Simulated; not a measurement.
# SrWO₄: conductivity and thermopower by direction

Scheelite (SrWO₄) (space group I4₁/a, No. 88), with a = 5.391 Å and c = 11.893 Å. The plot compares the c axis with directions perpendicular to it, at 300 K. The bands were computed in the unnamed code with PBEsol on 8 × 8 × 8 k-points. The Boltzmann equation is solved for rigid bands with a constant relaxation time τ. The conduction bands were shifted up by 1.58 eV, to the HSE06 gap of 6.02 eV. The cell is the measured one.

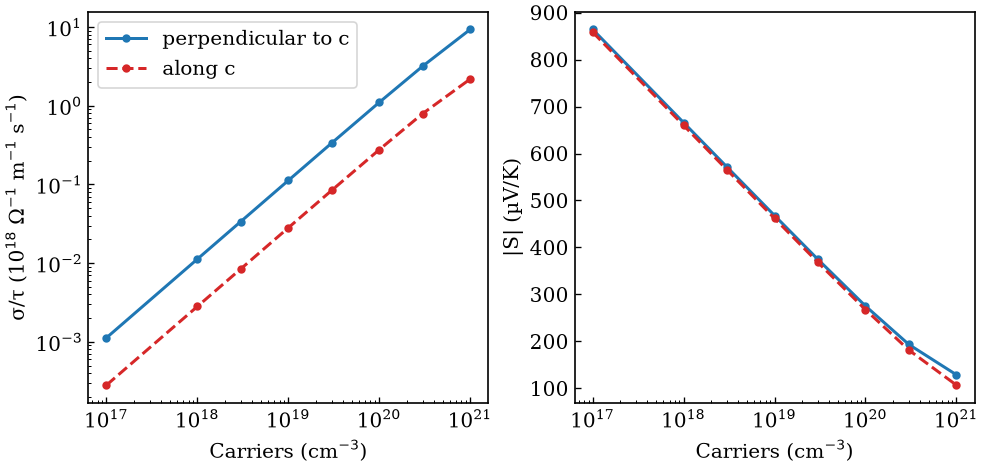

At 10²⁰ electrons per cm³ σ/τ is 4.0 times as large perpendicular to c as along it, while |S| differs by 8 µV/K (275 perpendicular to c, 268 along it). That is typical of a band with unequal masses: the masses set the conductivity in each direction, while the Seebeck coefficient depends mainly on where the Fermi level lies. The ratio is that of σ/τ; a relaxation time that depends on direction would change it. A crystal with so wide a gap can hardly be doped like this; the curves show what its bands alone would give. Spin–orbit coupling is left out.

Measured cost of this study's runs, whether or not they are used above (unnamed code, PBEsol, SrWO4, 12 atoms, k-mesh 6×6×6, cutoff 420 eV), all on 1 × NVIDIA GB200 with 16 threads of Arm Neoverse V2, shared host:

| run | dense mesh | wall time |
| --- | --- | --- |
| SCF | – | 3 s |
| relaxation of atoms | – | 4.8 s |
| SCF, dense-mesh levels and bands, from a saved state | 8×8×8 | 2.9 s |
| SCF and states at listed k-points, from a saved state | – | 2.8 s |
